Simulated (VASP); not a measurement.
**LaSi3Rh: cell size against the level of theory**

Aim: relax LaSi3Rh at several levels and hold each cell against experiment. The levels: LDA, PBEsol, r2SCAN, r2SCAN + rVV10, vdW-DF-cx and PBEsol + D3(BJ). Left out of this account: 1 further run (vcrelax: it ended just at its time limit, and its output was not read). The start is a computed cell from the Materials Project.

Program: VASP 6.6.1. Level of theory: LDA; plane waves and PAW (La, Si, Rh_pv), in the first sound run; inputs show where later runs differ. Results are calculated unless marked as measured.

**What experiment says.**

“Specific heat and muSR study on the noncentrosymmetric superconductor LaRhSi3” (2011, arxiv:1108.0193) reports for LaRhSi3, BaNiSn3-type tetragonal, by powder X-ray diffraction (arc-melted polycrystal annealed at 900 C, powdered, 300 K): lattice constant a (a from X-ray Rietveld refinement) 4.2694 ± 0.0003 Å [room-temperature value]; lattice constant c (c from X-ray Rietveld refinement) 9.8357 ± 0.001 Å [room-temperature value].

This is a report of a sequence of runs, with most program output left out.

### 1. The starting structure

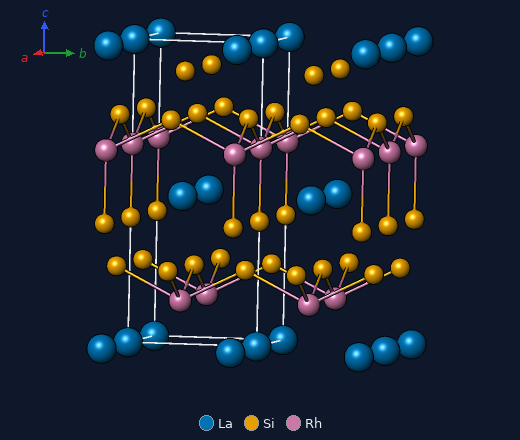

The starting structure, seen slightly off an axis (lanthanum blue, silicon orange, rhodium pink). 2×2×1 cells are drawn. This picture shows the conventional cell, with its axes. Some periodic images of atoms are drawn too.

### 2. Relaxation with LDA

The start need not lie at this functional's minimum. ISIF = 3 frees volume, shape and positions, and EDIFFG sets the threshold on forces and stress at which the search stops. LDA, the lowest rung, knows the local density alone.

INCAR

```
SYSTEM = LaSi3Rh
PREC = Accurate
ENCUT = 520
EDIFF = 1E-06
NELM = 100
ISMEAR = -1
SIGMA = 0.05
LREAL = .FALSE.
ALGO = Normal
GGA = CA
NBANDS = 25
LASPH = .TRUE.
LORBIT = 11
LWAVE = .FALSE.
LCHARG = .FALSE.
KPAR = 4
IBRION = 2
NSW = 60
ISIF = 3
EDIFFG = -0.01
```

POSCAR

```
LaSi3Rh
1.0
   -2.1348678900      2.1348678900      4.9346317700
    2.1348678900     -2.1348678900      4.9346317700
    2.1348678900      2.1348678900     -4.9346317700
La Si Rh
1 3 1
Direct
    0.9994988900      0.9994988900      0.0000000000
    0.4119316800      0.4119316800      0.0000000000
    0.2620189200      0.7620189200      0.5000000000
    0.7620189200      0.2620189200      0.5000000000
    0.6545305800      0.6545305800      0.0000000000
```

KPOINTS

```
Automatic mesh
0
Gamma
9 9 9
0 0 0
```

The projector-augmented-wave data sets are La, Si and Rh_pv (PBE family, release 64).

The run is started by

```
> mpirun -np 4 vasp_std
```

Elapsed: 5.1 min, on 4 MPI ranks of Intel Xeon Platinum 8259CL at 2.50GHz (Skylake/Cascade Lake), shared host; peak memory 1.7 GiB.

The PAW data sets were made with PBE, though LDA sets exist; this is a small mismatch. The run keeps the 8 symmetry operations of its start, so it cannot find a distortion of lower symmetry.

Step by step:

| step | energy less that of the first step (eV) | largest force (eV/Å) | pressure (GPa) | volume (Å³) |
| --- | --- | --- | --- | --- |
| 1 | 0.0000 | 0.1886 | -4.48 | 89.96 |
| 2 | 0.0188 | 0.3011 | 6.05 | 83.56 |
| 3 | -0.0443 | 0.1021 | -0.07 | 86.97 |
| 4 | -0.0443 | 0.1052 | 0.03 | 86.91 |
| 5 | -0.0447 | 0.0217 | 0.05 | 86.89 |
| 6 | -0.0447 | 0.0208 | 0.03 | 86.89 |
| 7 | -0.0447 | 0.0090 | -0.05 | 86.93 |

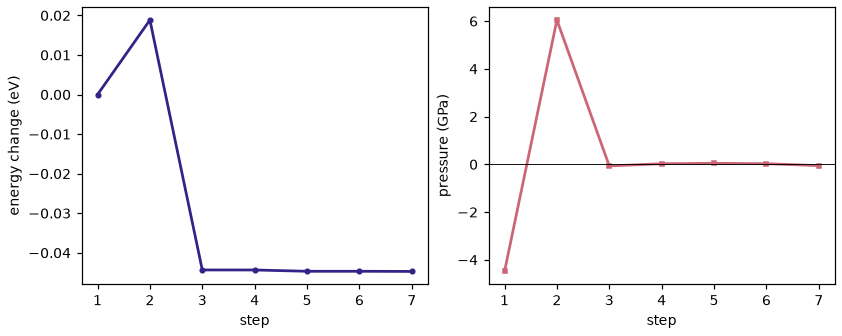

Energy and pressure along the relaxation.

| conventional cell, symmetrised | before | after | change |
| --- | --- | --- | --- |
| a (Å) | 4.270 | 4.224 | -1.1 % |
| b (Å) | 4.270 | 4.224 | -1.1 % |
| c (Å) | 9.869 | 9.746 | -1.3 % |
| volume (Å³/atom) | 17.99 | 17.39 | -3.4 % |

The relaxed structure:

```cif
data_structure
_symmetry_space_group_name_H-M 'P 1'
_symmetry_Int_Tables_number 1
_cell_length_a 5.7152
_cell_length_b 5.7152
_cell_length_c 5.7152
_cell_angle_alpha 136.630
_cell_angle_beta 136.630
_cell_angle_gamma 63.009
_cell_volume 86.93
loop_
_atom_site_label
_atom_site_type_symbol
_atom_site_fract_x
_atom_site_fract_y
_atom_site_fract_z
_atom_site_occupancy
La1 La 0.99968 0.99968 0.00000 1
Si2 Si 0.41249 0.41249 0.00000 1
Si3 Si 0.26187 0.76187 0.50000 1
Si4 Si 0.76187 0.26187 0.50000 1
Rh5 Rh 0.65410 0.65410 0.00000 1
```

This step gave:

| Property | Result |
| --- | --- |
| electrons | 38 |
| bands | 25 |
| irreducible k-points | 75 |
| symmetry operations | 8 |
| free energy (TOTEN) | -36.63 eV |
| energy at zero smearing | -36.62 eV |
| Fermi energy | 10.01 eV |
| pressure | -0.05189 GPa |
| metallic | yes |
| SCF cycles over all ionic steps | 56 |

It ends with a largest force of 0.009 eV/Å and a pressure of -0.05 GPa. The conventional cell has a = 4.224 and c = 9.746 Å.

### 3. Relaxation with PBEsol

This step: PBEsol; plane waves and PAW (La, Si, Rh_pv) (VASP 6.6.1).

PBEsol restores the gradient expansion of exchange and is tuned for the cells of solids.

INCAR, as its differences from that of step 2:

```diff
@@ -9,3 +9,3 @@
 ALGO = Normal
-GGA = CA
+GGA = PS
 NBANDS = 25
```

POSCAR is that of step 2.

KPOINTS is that of step 2.

The run is started by

```
> mpirun -np 4 vasp_std
```

It took 6.4 min on 4 MPI ranks; peak memory 2 GiB; 25 min of CPU time.

The PAW data sets were made with PBE, which is usual practice but a small mismatch for other functionals.

Step by step:

| step | energy less that of the first step (eV) | largest force (eV/Å) | pressure (GPa) | volume (Å³) |
| --- | --- | --- | --- | --- |
| 1 | 0.0000 | 0.1047 | -2.69 | 89.96 |
| 2 | 0.0044 | 0.1833 | 3.30 | 86.08 |
| 3 | -0.0162 | 0.0870 | -0.02 | 88.10 |
| 4 | -0.0162 | 0.0885 | 0.06 | 88.07 |
| 5 | -0.0165 | 0.0229 | 0.05 | 88.04 |
| 6 | -0.0165 | 0.0237 | 0.05 | 88.03 |
| 7 | -0.0165 | 0.0224 | 0.05 | 88.03 |
| 8 | -0.0165 | 0.0079 | -0.06 | 88.10 |

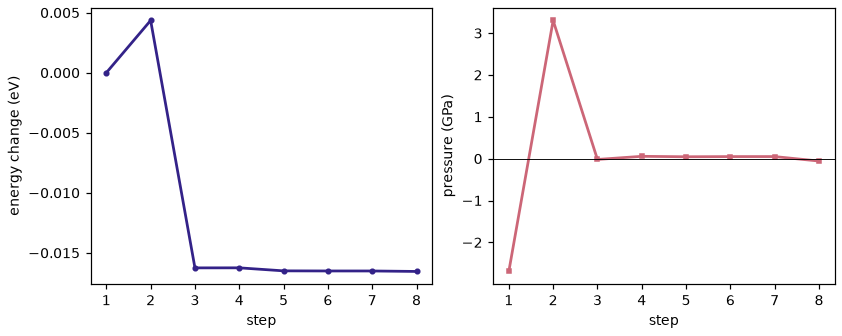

Energy and pressure along the relaxation.

| conventional cell, symmetrised | before | after | change |
| --- | --- | --- | --- |
| a (Å) | 4.270 | 4.241 | -0.7 % |
| b (Å) | 4.270 | 4.241 | -0.7 % |
| c (Å) | 9.869 | 9.798 | -0.7 % |
| volume (Å³/atom) | 17.99 | 17.62 | -2.1 % |

The relaxed structure:

```xyz
5
Lattice="-2.1203 2.1203 4.8992 2.1203 -2.1203 4.8992 2.1203 2.1203 -4.8992" Properties=species:S:1:pos:R:3 pbc="T T T"
La    0.0000    0.0000    9.7962
Si    0.0000    0.0000    4.0386
Si    2.1203    0.0000    2.5675
Si    0.0000    2.1203    2.5675
Rh    0.0000    0.0000    6.4080
```

This step gave:

* free energy (TOTEN): -35.30 eV
* energy at zero smearing: -35.29 eV
* Fermi energy: 9.950 eV
* pressure: -0.05633 GPa
* SCF cycles over all ionic steps: 63

It ends at 17.62 Å³/atom, -2.1 % from the start, with -0.06 GPa left. The conventional cell has a = 4.241 and c = 9.798 Å.

### 4. Relaxation with r2SCAN

This step: r2SCAN; plane waves and PAW (La, Si, Rh_pv) (VASP 6.6.1).

r2SCAN adds the kinetic-energy density, costs more than a GGA and is run with LASPH.

INCAR, as its differences from that of step 3:

```diff
@@ -9,5 +9,5 @@
 ALGO = Normal
-GGA = PS
+METAGGA = R2SCAN
+LASPH = .TRUE.
 NBANDS = 25
-LASPH = .TRUE.
 LORBIT = 11
```

POSCAR is that of step 3.

KPOINTS is that of step 3.

The run is started by

```
> mpirun -np 4 vasp_std
```

Wall time 20 min (4 MPI ranks); peak memory 2 GiB; 71 min of CPU time.

Little changed from the start: no atom moved by 0.005 Å and no cell edge by 0.1 %.

It ends at 18.01 Å³/atom, +0.1 % from the start, with -0.01 GPa left. The conventional cell has a = 4.272 and c = 9.866 Å.

### 5. Relaxation with r2SCAN + rVV10

This step: r2SCAN with rVV10; plane waves and PAW (La, Si, Rh_pv) (VASP 6.6.1).

LUSE_VDW switches on a nonlocal correlation term for dispersion.

INCAR, as its differences from that of step 4:

```diff
@@ -10,2 +10,6 @@
 METAGGA = R2SCAN
+LUSE_VDW = .TRUE.
+IVDW_NL = 2
+BPARAM = 11.95
+CPARAM = 0.0093
 LASPH = .TRUE.
```

POSCAR is that of step 4.

KPOINTS is that of step 4.

The run is started by

```
> mpirun -np 4 vasp_std
```

Run time: 31 min. Hardware: 4 MPI ranks.

The run was stopped at its time limit, by a STOPCAR file.

By then 4 ionic steps had been finished.

More ranks or a longer limit would be the way on, or going on from the last geometry.

### 6. Relaxation with vdW-DF-cx

This step: vdW-DF-cx; plane waves and PAW (La, Si, Rh_pv) (VASP 6.6.1).

vdW-DF-cx takes its exchange from the same plasmon model as its correlation.

INCAR, as its differences from that of step 5:

```diff
@@ -9,7 +9,5 @@
 ALGO = Normal
-METAGGA = R2SCAN
+GGA = CX
+AGGAC = 0
 LUSE_VDW = .TRUE.
-IVDW_NL = 2
-BPARAM = 11.95
-CPARAM = 0.0093
 LASPH = .TRUE.
```

POSCAR is that of step 5.

KPOINTS is that of step 5.

The run is started by

```
> mpirun -np 4 vasp_std
```

Elapsed: 31 min, on 4 MPI ranks; peak memory 4.1 GiB.

The run was stopped at its time limit, by a STOPCAR file.

By then 8 ionic steps had been finished.

More ranks or a longer limit would be the way on, or going on from the last geometry.

### 7. Relaxation with PBEsol + D3(BJ)

This step: PBEsol with D3(BJ); plane waves and PAW (La, Si, Rh_pv) (VASP 6.6.1).

A dispersion term adds the long-range attraction that semilocal functionals lack. D3 with Becke-Johnson damping keeps a finite attraction at short range.

INCAR, as its differences from that of step 6:

```diff
@@ -9,7 +9,6 @@
 ALGO = Normal
-GGA = CX
-AGGAC = 0
-LUSE_VDW = .TRUE.
+GGA = PS
+IVDW = 12
+NBANDS = 25
 LASPH = .TRUE.
-NBANDS = 25
 LORBIT = 11
```

POSCAR is that of step 6.

KPOINTS is that of step 6.

The run is started by

```
> mpirun -np 4 vasp_std
```

The job ended after 10 min (4 MPI ranks; peak memory 2 GiB; 34 min of CPU time).

Dispersion corrections of this kind ignore metallic screening and tend to overbind metals.

It ends at 17.02 Å³/atom, -5.4 % from the start, with 0.05 GPa left. The conventional cell has a = 4.188 and c = 9.704 Å. Against plain PBEsol, the dispersion term moves a by -1.2 % and c by -1.0 %.

### 8. The cells as a table

This step: relaxed cells at several levels; plane waves and PAW (VASP 6.6.1).

This step runs nothing: it gathers the runs above.

Lengths are those of the conventional cell; cost is the wall time of each run, as given at its step, times its ranks, without the set-up around it. Results by level, by row:

| level | volume (Å³/atom) | change from the start (%) | a (Å) | c (Å) | cost (core minutes) |
| --- | --- | --- | --- | --- | --- |
| LDA | 17.39 | -3.4 | 4.224 | 9.746 | 20.3 |
| PBEsol | 17.62 | -2.1 | 4.241 | 9.798 | 25.6 |
| r2SCAN | 18.01 | 0.1 | 4.272 | 9.866 | 80.2 |
| PBEsol + D3(BJ) | 17.02 | -5.4 | 4.188 | 9.704 | 41.6 |

### 9. What came out

```yaml
volume_lda: 17.39 Å³/atom
volume_pbesol: 17.62 Å³/atom
volume_r2scan: 18.01 Å³/atom
volume_pbesol_d3_bj: 17.02 Å³/atom
```

For LaSi3Rh the levels give volumes between 17.02 Å³/atom (PBEsol + D3(BJ)) and 18.01 Å³/atom (r2SCAN), a spread of 5.8 %, while the cost of the finished runs spans a factor of 4.0. Within 1 % of experiment on every length: PBEsol and r2SCAN. The nearest, r2SCAN, took 3.1 times the core time of PBEsol and lowers the largest miss from 0.68 to 0.30 %. Thermal and zero-point expansion, often some tenths of a per cent in length, bear on this order: with the measured lengths lowered by an assumed 0.4 % the nearest becomes PBEsol. The costs hold the number of ionic steps as well as the price of the functional. Adding D3(BJ) to PBEsol changes the volume by -3.4 % (a by -1.2 % and c by -1.0 %). Pairwise corrections of the D and TS kind ignore the screening in a metal, so they may overbind here. Within 0.02 Å all end in space group I4mm; the runs can't lower the symmetry of the start. Not obtained: r2SCAN + rVV10, because the run hit its time limit. Not obtained: vdW-DF-cx, because the run hit its time limit. Each is a single relaxation on the plane waves of the start cell, so larger changes of volume carry a basis-set error that was not tested here.

Computed beside measured:

```
              quantity  measured             LDA          PBEsol          r2SCAN  PBEsol + D3(BJ)
lattice constant a (Å)    4.2694  4.224 (-1.1 %)  4.241 (-0.7 %)  4.272 (+0.1 %)   4.188 (-1.9 %)
lattice constant c (Å)    9.8357  9.746 (-0.9 %)  9.798 (-0.4 %)  9.866 (+0.3 %)   9.704 (-1.3 %)
```

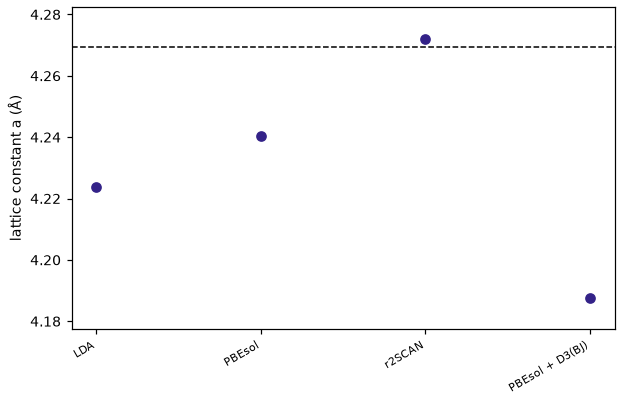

The lattice constant a by level; the dashed line is the measured value.

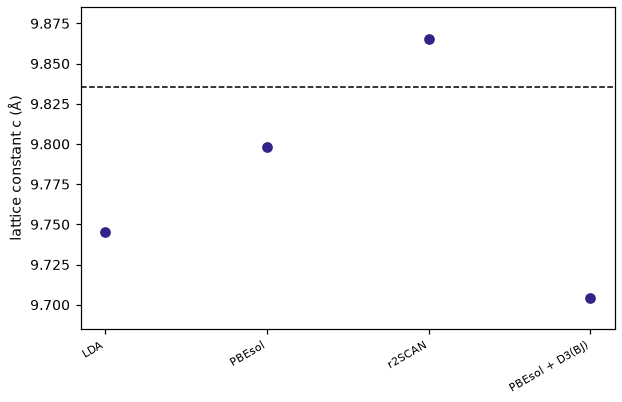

The lattice constant c by level; the dashed line is the measured value.

Measured values from arxiv:1108.0193 (2011).

Verdict: For the lattice constant a, of the levels listed nearest comes r2SCAN (+0.1 %, good agreement) and farthest PBEsol + D3(BJ) (-1.9 %, a clear miss). For the lattice constant c, of the levels listed nearest comes r2SCAN (+0.3 %, good agreement) and farthest PBEsol + D3(BJ) (-1.3 %, fair agreement). The grades are ours: good and fair within 0.7 and 1.5 % for the lattice constant a and 0.8 and 2 % for the lattice constant c. Zero-point motion and thermal expansion (measured at up to 300 K) are not in the computed lattice constants.

[Lines on the potential files, build, host, timing and source positions are cut from VASP's logs without a mark.]

[Logs are printed without paths, hosts, clocks, repeated set-up lines and the standing remarks that a program may print on its own settings, such as how far it seeks lower states.]

[Hosts, paths, dates, database ids (printed as entryN), source tags and the programs' standing remarks are cut or masked in the printed files.]

[A measured line is paired with the nearest computed mode of its activity, which favours agreement.]

[In band tables of VASP the shares of atoms and orbitals are scaled to a sum of 1 inside the atoms' spheres.]
